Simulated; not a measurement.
# Sb: a listed cell, distorted in several ways

How do energy, forces, pressure and gap of Sb change under further strains and shifts, swapped elements, distortions that keep the symmetry? Each case is one self-consistent run.

Program: an electronic-structure code. Level of theory: DFT PBE, scalar-relativistic, plane waves, PAW. These are calculated values, not measurements.

### Step 1. The structure to begin with

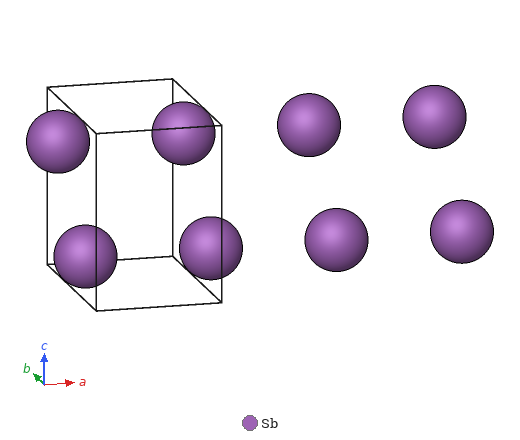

Start, viewed slightly off an axis; antimony purple. 3×1×1 cells are drawn.

Cell or atoms stand a little off a more symmetric structure (Pm-3m at a tolerance of 0.3 Å), so results at this geometry aren't those of that ideal crystal.

Coordinates:

```
Sb
1.0
     3.12240    0.00000    0.00000
     0.00000    4.34752    0.00000
    -0.03892    0.00000    4.40585
Sb
2
Direct
  0.98861 0.75000 0.75883
  0.01139 0.25000 0.24117
```

The structure comes from the Materials Project (structure only).

### Step 2. A change within the space group

What differs from the listed cell: strain xx, yy, zz, yz, xz, xy = +8.3, +2.4, +2.2, +0.0, -2.2, +0.0 %; atoms moved by 0.03 Å root mean square, at most 0.03 Å.

input.yaml

```yaml
crystal:
  lattice:
    - [3.3817487101, 0.0, -0.0680683636]
    - [0.0, 4.4531626874, 0.0]
    - [-0.1381948535, 0.0, 4.5027919791]
  atoms:
    - { symbol: Sb, position: [0.9946567421, 0.75, 0.7641638907] }
    - { symbol: Sb, position: [0.0053432579, 0.25, 0.2358361093] }
basis:
  ecutwfc: 420
kpoints:
  mp_grid: { grid: [14, 10, 10] }
hamiltonian:
  xc: pbe
scf:
  occupations: { method: gaussian, width: 0.1 }
output:
  forces: true
  stress: true
  eigenvalues: true
  write_density: true
  write_potential: true
  elf: true
  volumetric_format: npy
```

Started as:

```
$ dft run input.yaml --threads 1 --pin off --max-ram 1331MiB --backend cpu --events-out ev --progress --plain --runs-dir out
```

Log, shortened:

```text
Warning: RAYON_NUM_THREADS=1 ignored (pool sized by the plan → 1); use --threads N
[...]
Pseudopotentials: kind: paw
Pseudopotential: Sb, paw, valence charge 15, recommended cutoff 420 eV (normal), Sb.paw
Functional definition: PBE
[...]
Crystal: 2 atoms, lattice volume = 67.768 Å³
Basis set: ecut = 420 eV, 1349 PW (Γ), exchange–correlation on 48×60×64 points (8 copies of the dense FFT grid, shifted against one another)
Bands: 19, of which v1, the nominal top of the filled ones, is band 15 counted from 1 (14 counted from 0)
Symmetry: 4 space group operations
Space group: P21/m (ITA 11), of the structure as read, at distance tolerance 4.1e-5 Å
k-points: 432 of 1400
[...]
SCF iter   1: F=—  HF=-12968.710631 eV  |F-HF|=—  |Δ(HF+E_count)|=         —  Δρ=7.91e-4  dr2=3.09e-4  ethr=1.77e-3  ⟨swp⟩=6.0  Hψ=41219  notcnv=0
[...]
SCF iter   6: F=-12968.709129 eV  HF=-12968.709129 eV  |F-HF|=7.76e-9  |Δ(HF+E_count)|=   1.40e-7  Δρ=7.26e-6  dr2=3.38e-8  ethr=3.33e-10  ⟨swp⟩=11.0  Hψ=59971  notcnv=0
[...]
SCF converged after 6 iterations
Free energy (F): -12968.709129 eV
[...]
E sigma→0 (E₀):  -12968.705913 eV
Entropy (-TS):   -0.006433 eV (-3.217 meV/atom)
Fermi energy:    8.128539 eV
[...]
--- Forces (eV/Å), atoms counted from 1 ---
  atom   1  Sb    -0.00341415    -0.00000000     0.16278974
  atom   2  Sb     0.00341415     0.00000000    -0.16278974
[...]
--- Stress (GPa, compression-positive) ---
       -7.220827       0.000000       0.574890
        0.000000      -2.904657       0.000000
        0.574890       0.000000      -2.785079
  P = ⅓ Tr σ = -4.3035 GPa (-43.035 kbar)
--- Band table (eV; the first three rows and the last of 432) ---
  k-point 0: bands = ["-20.9386", "-20.8968", "-20.8754", "-20.8369", "-20.8362", "-20.8227", "-20.8013", "-20.8013", "-20.7941", "-20.7332", "-3.3974", "1.2292", "5.1836", "5.2411", "10.0401", "10.6438", "11.6111", "11.8760", "13.5803"]
[...]
```

It took 18 s on 1 thread of an x86-64 CPU, shared host; peak memory 0.69 GiB.

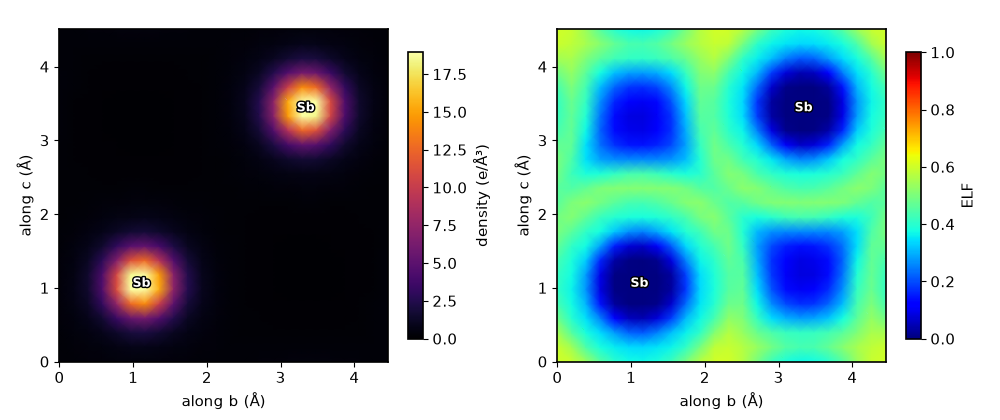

Density (left) and ELF (right) in a lattice plane of the grid's cell (edges 4.45 and 4.50 Å, at 0.005 of the third edge), which holds Sb. Only atoms in the plane are labelled; the density scale stops at 18.95 e/Å³. Both are smooth fields of the valence electrons: close to the nuclei they are not physical.

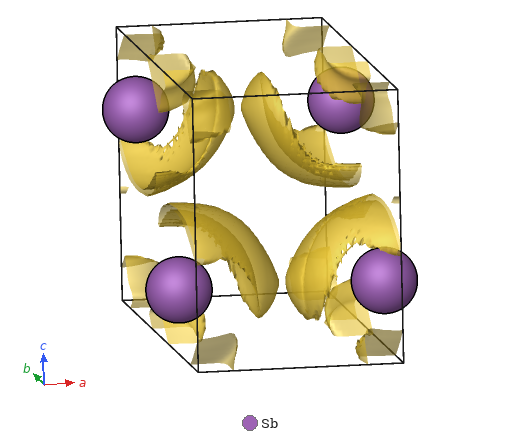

Surface of ELF = 0.50, drawn in one cell.

The highest ELF values outside the cores: 0.61 on the Sb–Sb line, 1.5 Å from Sb; 0.56 beside Sb, off the lines to its neighbours, 1.4 Å from Sb.

### Step 3. Variant: mixing.algorithm broyden, mixing.beta 0.2

input.yaml, as its differences from that of step 2:

```diff
@@ -16,9 +16,6 @@
   occupations: { method: gaussian, width: 0.1 }
+  mixing: { algorithm: broyden, beta: 0.2 }
 output:
   forces: true
+  eigenvalues: true
   stress: true
-  eigenvalues: true
-  write_density: true
-  write_potential: true
-  elf: true
-  volumetric_format: npy
```

Started as:

```
$ dft run input.yaml --threads 1 --pin off --max-ram 1331MiB --backend cpu --events-out ev --progress --plain --runs-dir out
```

Log, shortened:

```text
Warning: RAYON_NUM_THREADS=1 ignored (pool sized by the plan → 1); use --threads N
[...]
[... 3 set-up lines as earlier in the session ...]
[...]
Crystal: 2 atoms, lattice volume = 67.768 Å³
Basis set: ecut = 420 eV, 1349 PW (Γ), exchange–correlation on 48×60×64 points (8 copies of the dense FFT grid, shifted against one another)
Bands: 19, of which v1, the nominal top of the filled ones, is band 15 counted from 1 (14 counted from 0)
[... 2 set-up lines as earlier in the session ...]
k-points: 432 of 1400
[...]
SCF iter   1: F=—  HF=-12968.710635 eV  |F-HF|=—  |Δ(HF+E_count)|=         —  Δρ=7.91e-4  dr2=3.09e-4  ethr=1.77e-3  ⟨swp⟩=6.0  Hψ=41219  notcnv=0
[...]
SCF converged after 8 iterations
Stability not checked: this state was not tested for a lower state beside it, because the mixer in use, unlike msr1, does not test its closes by its own steps (another_mixer; see scf.mixing.algorithm and scf.lower_state_search)
Free energy (F): -12968.709129 eV
[...]
E sigma→0 (E₀):  -12968.705913 eV
Entropy (-TS):   -0.006433 eV (-3.217 meV/atom)
Fermi energy:    8.128566 eV
[...]
--- Forces (eV/Å), atoms counted from 1 ---
  atom   1  Sb    -0.00341670    -0.00000000     0.16277044
  atom   2  Sb     0.00341670     0.00000000    -0.16277044
[...]
--- Stress (GPa, compression-positive) ---
       -7.220879       0.000000       0.574903
        0.000000      -2.904626       0.000000
        0.574902       0.000000      -2.785127
  P = ⅓ Tr σ = -4.3035 GPa (-43.035 kbar)
--- Band table (eV; the first three rows and the last of 432) ---
  k-point 0: bands = ["-20.9385", "-20.8967", "-20.8754", "-20.8368", "-20.8361", "-20.8226", "-20.8013", "-20.8012", "-20.7941", "-20.7332", "-3.3974", "1.2293", "5.1836", "5.2412", "10.0401", "10.6439", "11.6112", "11.8760", "13.5804"]
[...]
```

Wall time 15 s (1 thread of an x86-64 CPU, shared host); peak memory 0.7 GiB.

| run | ending | energy change | pressure (GPa) | gap (eV) | force (eV/Å) | cycles | time |
| --- | --- | --- | --- | --- | --- | --- | --- |
| step 2 | converged | 0 | -4.3 | 0.00 | 0.16 | 6 | 18 s |
| variant | converged | 0.0 meV/atom | -4.3 | 0.00 | 0.16 | 8 | 15 s |

With the changed mixing the energy agrees within 0.5 meV/atom.

### Step 4. A distortion that keeps the symmetry

The change: strain xx, yy, zz, yz, xz, xy = -0.9, -2.7, -4.8, +0.0, -0.2, +0.0 %; atoms moved by 0.03 Å root mean square, at most 0.03 Å.

input.yaml

```yaml
crystal:
  lattice:
    - [3.0929265251, 0.0, -0.0066819403]
    - [0.0, 4.2309610424, 0.0]
    - [-0.0479761657, 0.0, 4.1939256799]
  atoms:
    - { symbol: Sb, position: [0.9868199697, 0.75, 0.7521332664] }
    - { symbol: Sb, position: [0.0131800303, 0.25, 0.2478667336] }
basis:
  ecutwfc: 420
kpoints:
  mp_grid: { grid: [14, 10, 10] }
hamiltonian:
  xc: pbe
scf:
  occupations: { method: gaussian, width: 0.1 }
output:
  forces: true
  stress: true
  eigenvalues: true
  populations: true
```

Started as:

```
$ dft run input.yaml --threads 1 --pin off --max-ram 1331MiB --backend cpu --events-out ev --progress --plain --runs-dir out
```

Log, shortened:

```text
Warning: RAYON_NUM_THREADS=1 ignored (pool sized by the plan → 1); use --threads N
[...]
[... 3 set-up lines as earlier in the session ...]
[...]
Crystal: 2 atoms, lattice volume = 54.881 Å³
Basis set: ecut = 420 eV, 1063 PW (Γ), exchange–correlation on 48×60×60 points (8 copies of the dense FFT grid, shifted against one another)
Bands: 19, of which v1, the nominal top of the filled ones, is band 15 counted from 1 (14 counted from 0)
[... 1 set-up line as earlier in the session ...]
Space group: P21/m (ITA 11), of the structure as read, at distance tolerance 3.8e-5 Å
k-points: 432 of 1400
[...]
SCF iter   1: F=—  HF=-12968.768614 eV  |F-HF|=—  |Δ(HF+E_count)|=         —  Δρ=9.01e-4  dr2=1.68e-4  ethr=1.77e-3  ⟨swp⟩=5.8  Hψ=40915  notcnv=0
[...]
SCF iter   6: F=-12968.767407 eV  HF=-12968.767407 eV  |F-HF|=5.73e-8  |Δ(HF+E_count)|=   2.28e-7  Δρ=1.23e-5  dr2=5.85e-8  ethr=3.33e-10  ⟨swp⟩=3.9  Hψ=35527  notcnv=0
[...]
SCF converged after 6 iterations
Free energy (F): -12968.767407 eV
[...]
E sigma→0 (E₀):  -12968.765116 eV
Entropy (-TS):   -0.004581 eV (-2.291 meV/atom)
Fermi energy:    11.336354 eV
[...]
--- Forces (eV/Å), atoms counted from 1 ---
  atom   1  Sb     0.00550991     0.00000000    -0.06357861
  atom   2  Sb    -0.00550991     0.00000000     0.06357861
[...]
--- Stress (GPa, compression-positive) ---
        1.478696       0.000000       0.100866
        0.000000       8.497233       0.000000
        0.100866       0.000000       8.669048
  P = ⅓ Tr σ = 6.2150 GPa (62.150 kbar)
--- Band table (eV; the first three rows and the last of 432) ---
  k-point 0: bands = ["-18.0559", "-18.0076", "-17.9453", "-17.8828", "-17.8590", "-17.8568", "-17.7968", "-17.7963", "-17.7914", "-17.6917", "-1.7641", "4.3282", "7.4087", "7.5254", "13.2492", "14.0576", "15.1536", "15.1900", "17.9461"]
[...]
--- Löwdin populations: 2 sites ---
  site symbol       q [e]
     0     Sb     14.9598
     1     Sb     14.9598
  spilling = 0.002682 (of n_electrons = 30.000000)
```

It took 14 s on 1 thread of an x86-64 CPU, shared host; peak memory 0.63 GiB.

Site by site:

```
atom  Löwdin electrons
 Sb1             14.96
 Sb2             14.96
```

### Step 5. Changed: dr2_threshold 1.0e-09

input.yaml, as its differences from that of step 4:

```diff
@@ -16,6 +16,6 @@
   occupations: { method: gaussian, width: 0.1 }
+  convergence: { dr2_threshold: 1.0e-09 }
 output:
   forces: true
+  eigenvalues: true
   stress: true
-  eigenvalues: true
-  populations: true
```

Started as:

```
$ dft run input.yaml --threads 1 --pin off --max-ram 1331MiB --backend cpu --events-out ev --progress --plain --runs-dir out
```

Log, shortened:

```text
Warning: output.stress: scf.convergence.dr2_threshold = 1e-9 eV is looser than the 2e-10 eV advised for a printed stress (1e-10 eV for each atom of the cell: 2). What an SCF threshold leaves in a stress goes as its square root, and in the free energy as the threshold itself, and one [...]
Warning: RAYON_NUM_THREADS=1 ignored (pool sized by the plan → 1); use --threads N
[...]
[... 3 set-up lines as earlier in the session ...]
[...]
Crystal: 2 atoms, lattice volume = 54.881 Å³
Basis set: ecut = 420 eV, 1063 PW (Γ), exchange–correlation on 48×60×60 points (8 copies of the dense FFT grid, shifted against one another)
Bands: 19, of which v1, the nominal top of the filled ones, is band 15 counted from 1 (14 counted from 0)
[... 2 set-up lines as earlier in the session ...]
k-points: 432 of 1400
[...]
SCF iter   1: F=—  HF=-12968.768614 eV  |F-HF|=—  |Δ(HF+E_count)|=         —  Δρ=9.01e-4  dr2=1.68e-4  ethr=1.77e-3  ⟨swp⟩=5.8  Hψ=40915  notcnv=0
[...]
SCF iter   8: F=-12968.767407 eV  HF=-12968.767407 eV  |F-HF|=5.46e-12  |Δ(HF+E_count)|=   1.27e-9  Δρ=5.26e-7  dr2=9.23e-11  ethr=3.33e-12  ⟨swp⟩=5.9  Hψ=33287  notcnv=0
[...]
SCF converged after 8 iterations
Free energy (F): -12968.767407 eV
[...]
E sigma→0 (E₀):  -12968.765116 eV
Entropy (-TS):   -0.004581 eV (-2.291 meV/atom)
Fermi energy:    11.336419 eV
[...]
--- Forces (eV/Å), atoms counted from 1 ---
  atom   1  Sb     0.00551136     0.00000000    -0.06358050
  atom   2  Sb    -0.00551136     0.00000000     0.06358050
[...]
--- Stress (GPa, compression-positive) ---
        1.478807       0.000000       0.100869
        0.000000       8.497225       0.000000
        0.100869       0.000000       8.669047
  P = ⅓ Tr σ = 6.2150 GPa (62.150 kbar)
--- Band table (eV; the first three rows and the last of 432) ---
  k-point 0: bands = ["-18.0554", "-18.0071", "-17.9449", "-17.8823", "-17.8585", "-17.8564", "-17.7963", "-17.7959", "-17.7910", "-17.6913", "-1.7640", "4.3283", "7.4087", "7.5254", "13.2493", "14.0576", "15.1536", "15.1900", "17.9461"]
[...]
```

Run time: 12 s. Hardware: 1 thread of an x86-64 CPU, shared host; peak memory 0.65 GiB.

| run | ending | energy change | pressure (GPa) | gap (eV) | force (eV/Å) | cycles | time |
| --- | --- | --- | --- | --- | --- | --- | --- |
| step 4 | converged | 0 | 6.2 | 0.00 | 0.06 | 6 | 14 s |
| variant | converged | 0.0 meV/atom | 6.2 | 0.00 | 0.06 | 8 | 12 s |

The changed convergence setting doesn't alter the result here (within 0.5 meV/atom). Cost: 8 SCF cycles against 6.

[end of part 1 of 2]
